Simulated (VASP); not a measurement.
# Bands of SrTiO₃ along high-symmetry lines, by element

Tausonite (SrTiO₃) in the cubic space group Pm3̄m, with a = 3.941 Å. Computed with PBE in VASP (7 × 7 × 7 k-points). The size of the dots shows how much of each state lies on each element, as shares of the weight projected on atoms.

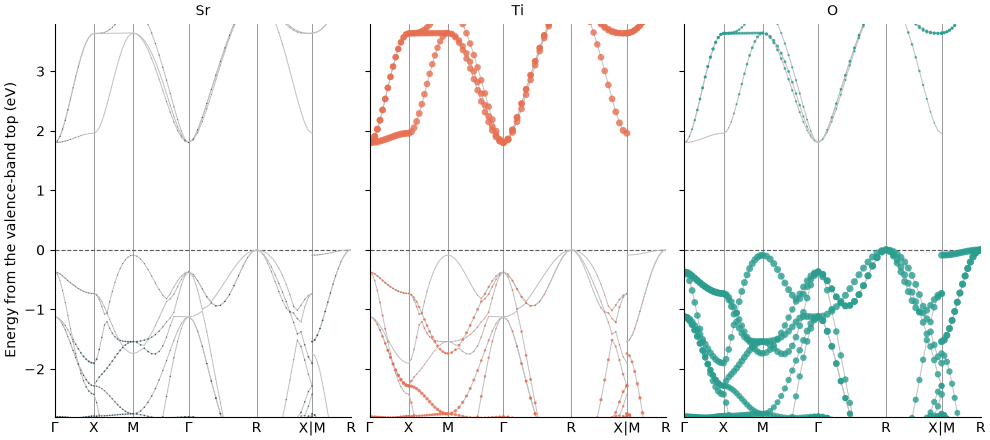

At the valence-band top, at R, nearly all of the weight lies on O. At the conduction-band bottom, at Γ, 98 % of the weight lies on Ti and 2 % on Sr. Along this path the valence-band top lies at R and the conduction-band bottom at Γ. The gap between them is 1.80 eV and indirect; the smallest vertical gap is 2.17 eV, at Γ. PBE as a rule gives too small a gap, so the measured one is probably larger.

Run time: 16 s on 4 MPI ranks of Intel Xeon 6975P-C (Granite Rapids), shared host (VASP, SCF and bands, PBE, SrTiO3, 5 atoms, k-mesh 7×7×7, cutoff 520 eV).
